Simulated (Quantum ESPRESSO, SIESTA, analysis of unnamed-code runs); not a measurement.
# ZrO2 (P2_1/c):Ta_Zr, a ladder of methods on one cell (SIESTA), part 2 of 3

Question: at which Fermi levels does Ta_Zr in ZrO2 (P2_1/c) change its charge, and how much of the answer depends on the k-points? The model is a cell of 96 host atoms with 1 Zr taken out and 1 Ta put in.

SIESTA 5.4.2; SIESTA numerical-orbital DFT, PBEsol, DZP basis, PseudoDojo 0.4.1 potentials converted to PSML; charged supercells in a uniform background, point-charge correction with alignment at far sites.

So far. Step 2 (Band edges): The gap at this level is 3.29 eV.

## Step 3: Relaxing each charge state

Level of this step: SIESTA numerical-orbital DFT, PBEsol, DZP basis, PseudoDojo 0.4.1 potentials converted to PSML; relaxation of all atoms of a defect supercell (SIESTA).

Each state starts from the atoms near the defect displaced at random, so that no symmetry of the ideal site is imposed. An odd electron count needs spin polarisation, and the total moment is held fixed to keep the state apart from its neighbours in spin. Charge 0 is shown in full.

The input, defect.fdf:

```
SystemName                      Zr31TaO64
SystemLabel                     defect
NumberOfSpecies                 3
NumberOfAtoms                   96
%block ChemicalSpeciesLabel
  1   40 Zr
  2    8 O
  3   73 Ta
%endblock ChemicalSpeciesLabel
LatticeConstant                 1.0 Ang
%block LatticeVectors
    10.318322000    -0.000002000     0.001048000
    -0.000002000    10.502016000     0.000004000
    -1.748416000     0.000004000    10.455782000
%endblock LatticeVectors
AtomicCoordinatesFormat         Fractional
%block AtomicCoordinatesAndAtomicSpecies
     0.365710415     0.477245752     0.395836492  1
     0.361051068     0.271246601     0.145079109  1
[... 7 atom lines left out ...]
     0.223801471     0.370988721     0.491340674  2
     0.465258564     0.323501711     0.334065753  2
[... 1 atom line left out ...]
     0.361050683     0.478754474     0.895079460  1
     0.362955584     0.273627875     0.641732564  1
[... 8 atom lines left out ...]
     0.461964005     0.331932659     0.831297305  2
     0.463962032     0.425302996     0.579286837  2
[... 4 atom lines left out ...]
     0.037384481     0.577407367     0.417273095  2
[... 3 atom lines left out ...]
     0.276198149     0.620988724     0.258659377  2
[... 1 atom line left out ...]
     0.459733608     0.828234363     0.328533397  2
[... 2 atom lines left out ...]
     0.362315752     0.775509075     0.646996842  1
[... 2 atom lines left out ...]
     0.037384481     0.577407367     0.917273095  2
     0.033159179     0.675007050     0.666325773  2
     0.271998695     0.628690527     0.510412652  2
[... 1 atom line left out ...]
     0.278258998     0.623646189     0.755613523  2
[... 1 atom line left out ...]
     0.462615289     0.827407194     0.832726798  2
     0.462615115     0.922593109     0.582726810  2
     0.858858936     0.478086071     0.398896766  1
[... 1 atom line left out ...]
     0.634112794     0.228064764     0.353669273  1
[... 4 atom lines left out ...]
     0.723740688     0.378427355     0.246011513  2
[... 1 atom line left out ...]
     0.724065251     0.368161425     0.487596616  2
[... 2 atom lines left out ...]
     0.859403786     0.478679993     0.899258288  1
     0.856260569     0.271541930     0.645315276  1
     0.637543269     0.224902850     0.857118905  1
[... 2 atom lines left out ...]
     0.539106513     0.168855137     0.665141232  2
     0.776198255     0.129011565     0.508659422  2
     0.719685720     0.379876243     0.738251443  2
     0.776198149     0.120988724     0.758659377  2
     0.723092370     0.367380196     0.988226421  2
     0.966645102     0.328775244     0.831040493  2
     0.967235654     0.421397125     0.582388541  2
[... 2 atom lines left out ...]
     0.640230618     0.730722094     0.351012179  1
[... 1 atom line left out ...]
     0.542034050     0.577405062     0.416495491  2
     0.537384598     0.672593282     0.167273106  2
     0.778682440     0.626309928     0.005992849  2
[... 1 atom line left out ...]
     0.775103282     0.624973941     0.260840454  2
     0.720167021     0.867999295     0.491898199  2
[... 3 atom lines left out ...]
     0.858244281     0.775040320     0.643701340  1
     0.642138543     0.730298873     0.858676784  1
     0.637946584     0.525193655     0.602304029  3
     0.533187487     0.577182930     0.919041436  2
     0.537754509     0.673778527     0.671886688  2
     0.780504218     0.627946764     0.507339138  2
     0.724179718     0.874270359     0.741171888  2
     0.773413992     0.624705229     0.759456048  2
[... 2 atom lines left out ...]
     0.962615115     0.922593109     0.582726810  2
%endblock AtomicCoordinatesAndAtomicSpecies
%block kgrid.MonkhorstPack
    1   0   0  0.25
    0   1   0  0.25
    0   0   1  0.25
%endblock kgrid.MonkhorstPack
XC.Functional                   GGA
XC.Authors                      PBEsol
PAO.BasisSize                   DZP
PAO.EnergyShift                 0.005 Ry
Mesh.Cutoff                     300 Ry
Spin                            polarized
%block DM.InitSpin
    24   0.200
    68   0.200
    77   0.200
    88   0.200
    90   0.200
%endblock DM.InitSpin
Spin.Fix                        true
Spin.Total                      1.0
OccupationFunction              FD
ElectronicTemperature           0.01 eV
MaxSCFIterations                150
SCF.MustConverge                true
SCF.Mixer.Method                Pulay
SCF.Mixer.Weight                0.1
SCF.Mixer.History               10
SCF.DM.Tolerance                3.0e-4
SCF.H.Tolerance                 3.0e-3 eV
WriteForces                     true
Charge.Mulliken                 end
SaveRho                         true
SaveElectrostaticPotential      true
Charge.Hirshfeld                end
Charge.Voronoi                  end
MD.TypeOfRun                    Broyden
MD.Steps                        90
MD.MaxForceTol                  0.04 eV/Ang
MD.MaxDispl                     0.15 Ang
WriteCoorStep                   true
AtomCoorFormatOut               Fractional
```

The run is started by

```
OMP_NUM_THREADS=1 mpirun -n 4 siesta defect.fdf > defect.out
```

The log of the run:

```text
Version         : 5.4.2

                           ***********************
                           *  WELCOME TO SIESTA  *
                           ***********************

[...]
reinit: Reading from file defect.fdf

reinit: -----------------------------------------------------------------------
reinit: System Name: Zr31TaO64
reinit: -----------------------------------------------------------------------
reinit: System Label: defect
reinit: -----------------------------------------------------------------------

[...]
initatom: Reading input for the pseudopotentials and atomic orbitals ----------
Species number:   1 Atomic number:   40 Label: Zr
Species number:   2 Atomic number:    8 Label: O
Species number:   3 Atomic number:   73 Label: Ta

[... pseudopotential checks and orbital generation ...]

prinput: Basis input

PAO.BasisType split

%block ChemicalSpeciesLabel
    1   40 Zr                      # Species index, atomic number, species label
    2    8 O                       # Species index, atomic number, species label
    3   73 Ta                      # Species index, atomic number, species label
%endblock ChemicalSpeciesLabel

%block PAO.Basis                 # Define Basis set
# WARNING: This information might be incomplete!
Zr                    5                    # Species label, number of l-shells
 n=4   0   1                         # n, l, Nzeta
   3.360
   1.000
 n=5   0   2                         # n, l, Nzeta
   8.496      6.198
   1.000      1.000
 n=4   1   1                         # n, l, Nzeta
   3.882
   1.000
 n=5   1   1                         # n, l, Nzeta
   8.496
   1.000
 n=4   2   2                         # n, l, Nzeta
   6.844      4.603
   1.000      1.000
O                     2                    # Species label, number of l-shells
 n=2   0   2                         # n, l, Nzeta
   3.812      2.360
   1.000      1.000
 n=2   1   2 P   1                   # n, l, Nzeta, Polarization, NzetaPol
   4.715      2.899
   1.000      1.000
Ta                    5                    # Species label, number of l-shells
 n=5   0   1                         # n, l, Nzeta
   3.021
   1.000
 n=6   0   2                         # n, l, Nzeta
   7.282      5.196
   1.000      1.000
 n=5   1   1                         # n, l, Nzeta
   3.626
   1.000
 n=6   1   1                         # n, l, Nzeta
   7.282
   1.000
 n=5   2   2                         # n, l, Nzeta
[...]
%endblock PAO.Basis

prinput: ----------------------------------------------------------------------

coor:   Atomic-coordinates input format  =     Fractional

[...]
siesta: System type = bulk

initatomlists: Number of atoms, orbitals, and projectors:     96  1440  1422

[... echo of the settings ...]

siesta: k-grid: Number of k-points = 1
siesta: k-points from Monkhorst-Pack grid
siesta: k-cutoff (effective) =     5.159 Ang
siesta: k-point supercell and displacements
siesta: k-grid:     1     0     0      0.250
siesta: k-grid:     0     1     0      0.250
siesta: k-grid:     0     0     1      0.250

diag: Algorithm                                     = D&C
diag: Absolute tolerance                            =  0.100E-15
diag: Orthogonalization factor                      =  0.100E-05

superc: Internal auxiliary supercell:     3 x     3 x     3  =      27
superc: Number of atoms, orbitals, and projectors:   2592  38880  38394

                     ====================================
                        Begin Broyden opt. move =      0
                     ====================================

[...]
superc: Internal auxiliary supercell:     3 x     3 x     3  =      27
superc: Number of atoms, orbitals, and projectors:   2592  38880  38394

outcell: Unit cell vectors (Ang):
       10.318322   -0.000002    0.001048
       -0.000002   10.502016    0.000004
       -1.748416    0.000004   10.455782

outcell: Cell vector modules (Ang)   :   10.318322   10.502016   10.600959
outcell: Cell angles (23,13,12) (deg):     90.0000     99.4873     90.0000
outcell: Cell volume (Ang**3)        :   1133.0411
[...]
Initializing Density Matrix...

[...]
DM filled with atomic data (user-defined):

InitMesh: MESH = 108 x 120 x 120 = 1555200
InitMesh: Mesh cutoff (required, used) =   300.000   311.239 Ry
[...]
iscf     Eharris(eV)        E_KS(eV)     FreeEng(eV)     dDmax     Ef_up Ef_dn(eV) dHmax(eV)
   scf:    1   -72547.831239   -73109.277103   -73109.279547  0.889376 -3.527967 -9.741367 25.081078
[...]
scf:    2   -73295.364454   -73207.965397   -73207.971374  0.067698 -3.693379 -9.055904 18.511475
[...]
scf:    3   -73313.260941   -73309.513903   -73309.513905  0.495551 -5.493676 -7.075286 11.020745
[...]
scf:    4   -73313.134151   -73311.487978   -73311.487981  0.024669 -5.254975 -7.183865  8.730056
[...]
scf:    5   -73313.850471   -73314.398472   -73314.398592  0.126388 -4.372757 -7.314240  2.295964
[...]
scf:    6   -73314.767955   -73314.692517   -73314.692547  0.063700 -4.440903 -7.369679  0.724908
[...]
scf:    7   -73314.925418   -73314.828564   -73314.828610  0.022269 -4.468002 -7.416090  1.087031
[...]
scf:    8   -73314.817071   -73314.865759   -73314.865779  0.032856 -4.600078 -7.407297  0.912648
[...]
scf:    4   -73315.847165   -73315.847151   -73315.847304  0.000209 -4.395561 -7.532880  0.004850
[...]
scf:    5   -73315.847163   -73315.847158   -73315.847310  0.000180 -4.395673 -7.533230  0.003990
[...]
scf:    6   -73315.847159   -73315.847159   -73315.847312  0.000200 -4.395561 -7.532860  0.003142
[...]
scf:    7   -73315.847161   -73315.847160   -73315.847313  0.000062 -4.395608 -7.533010  0.000621
     spin moment: {S} , |S| = {        0.0        0.0    1.00000 }     1.00000

SCF Convergence by DM+H criterion
[...]
SCF cycle converged after 7 iterations

[...]
siesta: E_KS(eV) =           -73315.8472

siesta: Atomic forces (eV/Ang):
     1   -0.001222   -0.010683    0.005571
     2   -0.001362    0.003018   -0.008428
     3    0.007714   -0.005140   -0.003331
     4    0.002548   -0.001521   -0.002568
     5    0.015322    0.001300   -0.005875
     6    0.009765    0.003468   -0.005595
     7   -0.008340    0.003592   -0.006952
     8    0.003961    0.000839    0.003346
     9    0.010876    0.003941   -0.000609
    10    0.000134   -0.012958    0.004136
[...]
92    0.004087   -0.005051   -0.013641
    93    0.002384   -0.000826   -0.001170
    94   -0.009475    0.012650   -0.009382
    95   -0.012971   -0.012544    0.012429
    96    0.000179    0.014346    0.005017
   Tot   -0.000493    0.000955    0.010401
   Max    0.034260
   Res    0.008826    sqrt( Sum f_i^2 / 3N )
   Max    0.034260    constrained

Stress tensor Voigt[x,y,z,yz,xz,xy] (kbar):        6.85        7.25        5.12       -0.56        2.58       -1.46
[...]
outcoor: Relaxed atomic coordinates (fractional):
    0.36138985    0.47887608    0.39530153   1       1  Zr
    0.36089995    0.27119018    0.14477008   1       2  Zr
    0.13942530    0.22900597    0.35506340   1       3  Zr
    0.13897975    0.02147580    0.10467824   1       4  Zr
    0.03788343    0.07709454    0.41699906   2       5  O
    0.03766322    0.17282694    0.16733134   2       6  O
    0.27602522    0.12907253    0.00794313   2       7  O
    0.22394926    0.37907319    0.24132103   2       8  O
    0.27628719    0.12102959    0.25838750   2       9  O
    0.22747286    0.37226794    0.49153838   2      10  O
    0.46253772    0.32788551    0.33291455   2      11  O
    0.46248754    0.42249758    0.08269300   2      12  O
    0.36065270    0.47890412    0.89478490   1      13  Zr
    0.36259471    0.27294791    0.64526286   1      14  Zr
    0.13816035    0.22908798    0.85377865   1      15  Zr
    0.13890297    0.02241777    0.60502994   1      16  Zr
    0.03707176    0.07749955    0.91690030   2      17  O
    0.03600276    0.17318015    0.66675792   2      18  O
[...]
0.36077362    0.97880748    0.39529772   1      25  Zr
    0.36085919    0.77121503    0.14491670   1      26  Zr
[...]
0.63966124    0.72966660    0.35510726   1      75  Zr
    0.63899704    0.52112137    0.10517643   1      76  Zr
[...]
0.86059419    0.97919037    0.89497959   1      85  Zr
    0.86123780    0.77196370    0.64504569   1      86  Zr
    0.63904585    0.72857361    0.85575855   1      87  Zr
    0.63895432    0.52359164    0.60321214   3      88  Ta
[...]
0.72306079    0.87876179    0.74128682   2      92  O
    0.77151984    0.61919953    0.75523153   2      93  O
    0.72378690    0.87077189    0.99173964   2      94  O
    0.96137157    0.82669576    0.83263941   2      95  O
    0.96226685    0.92336414    0.58302599   2      96  O

[...]
siesta: Final energy (eV):
siesta:  Band Struct. =  -17138.130374
siesta:       Kinetic =   31865.946498
siesta:       Hartree =   13209.652616
[...]
siesta:         Exch. =  -14795.330084
siesta:         Corr. =   -1215.157293
[...]
siesta:   Exch.-corr. =  -16010.487377
siesta:  Ion-electron =  -60027.593169
siesta:       Ion-ion =  -42353.365728
[...]
siesta:         Total =  -73315.847160
siesta:      Fermi_up =      -4.395608
siesta:      Fermi_dn =      -7.533010

siesta: Stress tensor (static) (eV/Ang**3):
siesta:     0.004276   -0.000913    0.001612
siesta:    -0.000913    0.004527   -0.000352
siesta:     0.001612   -0.000352    0.003197

siesta: Cell volume =       1133.041059 Ang**3

siesta: Pressure (static):
siesta:                Solid            Molecule  Units
siesta:          -0.00004357         -0.00004313  Ry/Bohr**3
siesta:          -0.00400005         -0.00395978  eV/Ang**3
siesta:          -6.40878192         -6.34425932  kBar

[...]
mulliken: Qtot =      385.000

[...]
mulliken: Qtot =      384.000

Mulliken Atomic Populations:
Atom #   charge [q] valence [e]      Sz [e]  Species
     1     1.517092   10.482908    0.022086  Zr
     2     1.521999   10.478001    0.003280  Zr
     3     1.521299   10.478701    0.012570  Zr
     4     1.521507   10.478493    0.001458  Zr
     5    -0.706378    6.706378    0.000144  O
     6    -0.706027    6.706027   -0.000250  O
     7    -0.814490    6.814490   -0.000003  O
     8    -0.814924    6.814924   -0.000052  O
     9    -0.815140    6.815140   -0.000095  O
    10    -0.819015    6.819015    0.001575  O
    11    -0.704878    6.704878   -0.001055  O
    12    -0.706337    6.706337   -0.000269  O
    13     1.520489   10.479511    0.009586  Zr
    14     1.502283   10.497717    0.070303  Zr
    15     1.520712   10.479288    0.015751  Zr
    16     1.516468   10.483532    0.014854  Zr
    17    -0.706768    6.706768   -0.000185  O
    18    -0.704440    6.704440   -0.001722  O
[...]
25     1.519397   10.480603    0.014460  Zr
    26     1.519443   10.480557    0.003689  Zr
[...]
75     1.524617   10.475383    0.037781  Zr
    76     1.519507   10.480493    0.003513  Zr
[...]
85     1.522279   10.477721    0.007162  Zr
    86     1.524915   10.475085    0.009667  Zr
    87     1.518147   10.481853    0.027238  Zr
    88     1.602611   11.397389    0.445552  Ta
[...]
92    -0.814979    6.814979   -0.001337  O
    93    -0.814751    6.814751   -0.000838  O
    94    -0.814957    6.814957    0.000626  O
    95    -0.708870    6.708870   -0.000423  O
    96    -0.705591    6.705591   -0.000034  O
 Total    -0.000000                1.000000

[...]
Job completed
```

The steps and moves of this run count from the displaced start.

Step by step:

| step | energy less that of the first step (eV) | largest force (eV/Å) |
| --- | --- | --- |
| 0 | 0.0000 | 1.6834 |
| 1 | -0.6175 | 0.9326 |
| 2 | -0.7889 | 0.5217 |
| 3 | -0.8770 | 0.2623 |
| 4 | -0.9076 | 0.1705 |
| 5 | -0.9256 | 0.1078 |
| 6 | -0.9347 | 0.0734 |
| 7 | -0.9390 | 0.0560 |
| 8 | -0.9414 | 0.0474 |

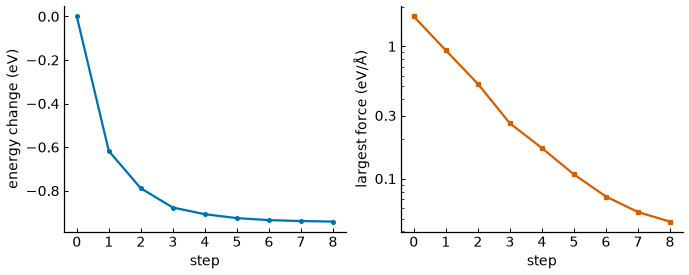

Energy and largest force along the relaxation.

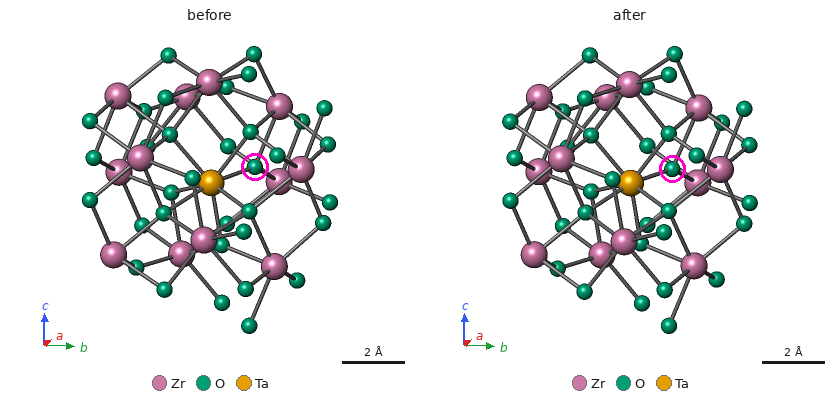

Before and after: the atoms that start within 5 Å of the centre. O90, which moves most, is ringed if it is among them.

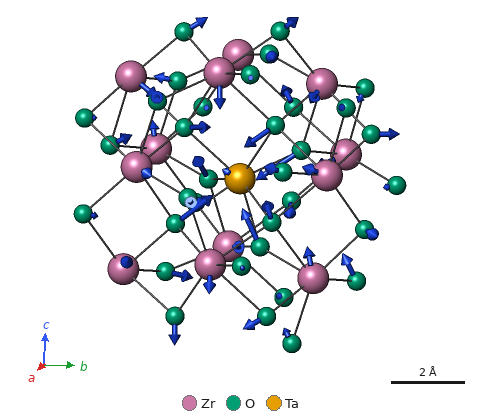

Displacements in the relaxation near the centre, exaggerated; the longest in the cell stands for 0.11 Å.

The atoms that moved most (Å):

| atom | dx | dy | dz | length |
| --- | --- | --- | --- | --- |
| O90 | 0.014 | -0.087 | -0.061 | 0.107 |
| O58 | -0.055 | 0.066 | 0.052 | 0.101 |
| O24 | 0.062 | -0.020 | 0.049 | 0.081 |
| O77 | 0.003 | -0.036 | 0.071 | 0.080 |
| O93 | -0.012 | -0.058 | -0.044 | 0.074 |
| O71 | -0.069 | -0.008 | 0.002 | 0.069 |
| O43 | 0.065 | 0.003 | -0.023 | 0.069 |
| O91 | -0.055 | -0.017 | 0.033 | 0.066 |

Neighbours of Ta88 at the end:

| atom | distance (Å) |
| --- | --- |
| O90 | 1.994 |
| O24 | 2.011 |
| O77 | 2.066 |
| O68 | 2.111 |
| O91 | 2.140 |
| O93 | 2.179 |
| O58 | 2.200 |
| Zr1 | 3.347 |

Energies on the run's own zero. States near gap, by row:

| spin | k | band | energy (eV) | filled by count |
| --- | --- | --- | --- | --- |
| up | 0 | 381 | -8.104 | 1 |
| up | 0 | 382 | -8.017 | 1 |
| up | 0 | 383 | -7.884 | 1 |
| up | 0 | 384 | -7.845 | 1 |
| up | 0 | 385 | -4.465 | 1 |
| up | 0 | 386 | -4.326 | 0 |
| up | 0 | 387 | -4.181 | 0 |
| up | 0 | 388 | -4.095 | 0 |
| up | 0 | 389 | -3.99 | 0 |
| down | 0 | 380 | -8.142 | 1 |
| down | 0 | 381 | -8.102 | 1 |
| down | 0 | 382 | -8.016 | 1 |
| down | 0 | 383 | -7.883 | 1 |
| down | 0 | 384 | -7.844 | 1 |
| down | 0 | 385 | -4.326 | 0 |
| down | 0 | 386 | -4.228 | 0 |
| down | 0 | 387 | -4.106 | 0 |
| down | 0 | 388 | -4.026 | 0 |

The states that were run, at one point at (¼, ¼, ¼), on 4 MPI ranks of Arm Neoverse N1, shared host:

| charge | moment (μB) | outcome | structures computed | largest displacement of a host atom from its site (Å) | lowest empty less highest filled level (eV) |
| --- | --- | --- | --- | --- | --- |
| +1 | 0 | converged | 9 | 0.11 | 3.40 |
| −1 | 0 | converged | 9 | 0.10 | 0.10 |
| 0 | 1 | converged | 9 | 0.09 | 0.14 |

Against the host's sites the lattice moves most at charge +1 (0.11 Å); the smallest move among the states is 0.09 Å.

(Continued in part 3 of 3.)

[Logs are printed without paths, hosts, clocks, repeated set-up lines and the standing remarks that a program may print on its own settings, such as how far it seeks lower states.]

[Hosts, paths, dates, database ids (printed as entryN), source tags and the programs' standing remarks are cut or masked in the printed files.]

[For some hosts the program warned that the k-mesh of the response run may be too coarse for force constants and the static dielectric constant; such warnings are not shown here.]

[Charge tables in the logs are Mulliken or Hirshfeld populations, whose sizes and signs can differ; where basis functions stand at a vacancy, SIESTA counts their charge against the missing atom's valence.]

[In relaxation paths of CP2K, step 0 can be the structure after the first move, since the trajectory file begins there, and the last row can be the final structure solved once more.]

[This study's Quantum ESPRESSO runs used version 7.5.]
